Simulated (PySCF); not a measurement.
**HNC (hydrogen isocyanide): levels of theory compared**

We compute a comparison of 6 runs (B3LYP/aug-cc-pVTZ, BLYP/aug-cc-pVTZ, M06-L/aug-cc-pVTZ, TPSS/aug-cc-pVTZ, wB97M-V/aug-cc-pVTZ, wB97X/aug-cc-pVTZ) of HNC (hydrogen isocyanide). The job is set up through a Python script.

The results are computed with PySCF 2.14.0.

2 further runs of the same task are left out: 2 set aside as unsound or not needed.

**Experimental background.**

For gaseous hydrogen isocyanide in its ground vibrational state, the rotational constant B of HN¹³C is 43545.6000 ± 0.0047 MHz (one standard deviation), from a fit that combines the J = 1–0 frequency observed in the dark cloud LDN 1512 with laboratory data [1]. Hyperfine structure in the same astronomical transition gives ¹⁴N quadrupole couplings eQq of 272.5 ± 5.1 kHz for HN¹³C, with the other hyperfine parameters held fixed, and 288.2 ± 7.1 kHz for DNC [1]. An earlier laboratory value for HNC, quoted in the same paper, is 264.5 ± 4.6 kHz, which agrees with that for HN¹³C within the uncertainties [1]. Deuteration alters the zero-point averaging, which may explain part of the higher DNC value. The deuterium coupling in DNC is 265.9 ± 8.3 kHz [1].

A weak emission band near 3650 cm⁻¹, recovered by spectral reconstruction after photolysis of methyl cyanoformate at 193 nm, is tentatively assigned to the N–H stretch [2]. Anharmonicity places this fundamental roughly 170 cm⁻¹ below the harmonic wavenumber. The N–C stretch lies at 2027.6 cm⁻¹ in solid argon at 5 K, with a matrix-site variant at 2023.5 cm⁻¹ that weakens on annealing [4]. Circumstellar HNC around V4334 Sgr absorbs at 21.61 µm [3], a position that matches the bending fundamental, near 460 cm⁻¹.

Sources

[1] "Hyperfine structure in the J = 1-0 transitions of DCO+, DNC, and HN13C: astronomical observations and quantum-chemical calculations" (2009, arXiv:0909.0390)
[2] "Predissociation of methyl cyanoformate: The HCN and HNC channels" (2016, arXiv:1606.06230)
[3] "The infrared view of dust and molecules around V4334 Sgr (Sakurai's Object): a 20-year retrospective" (2020, arXiv:2002.00907)
[4] "Cyanides, Isocyanides, and Hydrides of Zn, Cd and Hg from Metal Atom and HCN Reactions: Matrix Infrared Spectra and Electronic Structure Calculations" (2021, doi:10.1002/cphc.202100011)

This is context; the session makes no direct comparison.

**1. The molecule**

The species is HNC (3 atoms), meant as a singlet with charge 0. As SMILES, `[C-]#[NH+]`. The coordinates come from a GFN2-xTB relaxation.

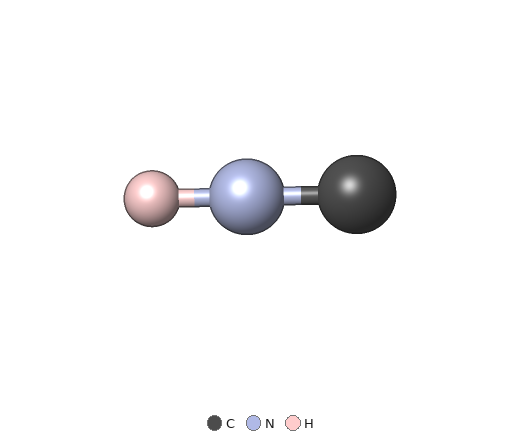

The structure, seen from a chosen angle (carbon dark grey, nitrogen light blue, hydrogen pink).

**2. A single-point energy at B3LYP/aug-cc-pVTZ (run 1)**

The input, calc.py:

```python
# hydrogen isocyanide
from pyscf import gto, dft

mol = gto.Mole()
mol.atom = '''
C     -1.174899     1.664943    -0.455178
N      0.057221    -0.080219     0.022242
H      1.117679    -1.584724     0.432936
'''
mol.charge = 0
mol.verbose = 3
mol.basis = 'aug-cc-pvtz'
mol.unit = 'bohr'
mol.spin = 0
mol.max_memory = 1860
mol.build()

calc0 = dft.RKS(mol)
calc0.xc = 'b3lyp'
calc0.grids.level = 5
calc0.conv_tol = 1e-10
calc0.kernel()
if not calc0.converged:
    calc0 = calc0.newton().run(calc0.mo_coeff, calc0.mo_occ)

energy = calc0.e_tot
print('E = %.10f Eh' % energy)
```

Started as:

```console
OMP_NUM_THREADS=1 python calc.py
```

Output:

```text
converged SCF energy = -93.4403833228995
E = -93.4403833229 Eh
```

Run time: 16 s. Hardware: 1 thread of Intel Xeon at 2.70GHz, shared host; peak memory 0.58 GiB.

**3. The energy at BLYP/aug-cc-pVTZ (run 2)**

The input, calc.py:

```python
from pyscf import gto, dft

mol = gto.M(
    atom='C -0.621730 0.881050 -0.240870; N 0.030280 -0.042450 0.011770; H 0.591450 -0.838600 0.229100',
    max_memory=1860,
    basis='aug-cc-pvtz',
    verbose=4,
)

myscf = dft.RKS(mol)
myscf.xc = 'blyp'
myscf.grids.level = 5
myscf.conv_tol = 1e-10
myscf.kernel()
if not myscf.converged:
    myscf = myscf.newton().run(myscf.mo_coeff, myscf.mo_occ)

e_final = myscf.e_tot
print('E = %.10f Eh' % e_final)
```

Started as:

```console
OMP_NUM_THREADS=1 python calc.py
```

Output:

```text
PySCF version 2.14.0

[... 71 lines left out ...]
converged SCF energy = -93.4176858059477
E = -93.4176858059 Eh
```

Run time: 13 s. Hardware: 1 thread of Intel Xeon at 2.70GHz, shared host; peak memory 0.58 GiB.

Runs 3 to 5 aren't shown in full; the table further down has their settings and results.

**4. A single-point energy at wB97X/aug-cc-pVTZ (run 6)**

The input, calc.py:

```python
from pyscf import gto, dft

molecule = gto.Mole()
molecule.atom = [
    ('C', (-0.621730, 0.881050, -0.240870)),
    ('N', (0.030280, -0.042450, 0.011770)),
    ('H', (0.591450, -0.838600, 0.229100)),
]
molecule.max_memory = 1860
molecule.charge = 0
molecule.basis = 'aug-cc-pvtz'
molecule.verbose = 3
molecule.build()

mf = dft.RKS(molecule, xc='wb97x')
mf.conv_tol = 1e-10
mf.grids.level = 5
mf.kernel()
if not mf.converged:
    mf = mf.newton().run(mf.mo_coeff, mf.mo_occ)

energy = mf.e_tot
print('Final energy', energy)
```

Started as:

```console
OMP_NUM_THREADS=1 python calc.py
```

Output:

```text
converged SCF energy = -93.4094086524156
Final energy -93.4094086524156
```

Wall time 26 s (1 thread of Intel Xeon at 2.70GHz, shared host); peak memory 0.58 GiB.

**5. Overview of the runs**

```tsv
run	level	nlc grid	energy (Eh)	dipole moment (D)	HOMO energy (eV)	LUMO energy (eV)	wall time
1	B3LYP/aug-cc-pVTZ	–	-93.440383	3.09	-8.94	-0.47	16 s
2	BLYP/aug-cc-pVTZ	–	-93.417686	3.12	-7.49	-0.80	13 s
3	M06-L/aug-cc-pVTZ	–	-93.420259	3.09	-7.81	-0.51	22 s
4	TPSS/aug-cc-pVTZ	–	-93.450218	3.13	-7.78	-0.64	20 s
5	wB97M-V/aug-cc-pVTZ	1	-93.410653	3.07	-11.68	0.17	47 s
6	wB97X/aug-cc-pVTZ	–	-93.409409	3.11	-11.82	0.80	26 s
```

**6. Summary of results**

```
            quantity         value
 run 6: total energy  -93.40941 Eh
run 6: dipole moment        3.11 D
  run 6: HOMO energy     -11.82 eV
  run 6: LUMO energy       0.80 eV
run 6: HOMO–LUMO gap      12.62 eV
```

**Reading.** The dipole moment (its size) runs from 3.07 D (wB97M-V/aug-cc-pVTZ) to 3.13 D (TPSS/aug-cc-pVTZ). The HOMO–LUMO gap runs from 6.70 eV (BLYP/aug-cc-pVTZ) to 12.62 eV (wB97X/aug-cc-pVTZ). Totals of different functionals can't be ranked against each other. All runs together took 2.4 min, the longest 47 s.
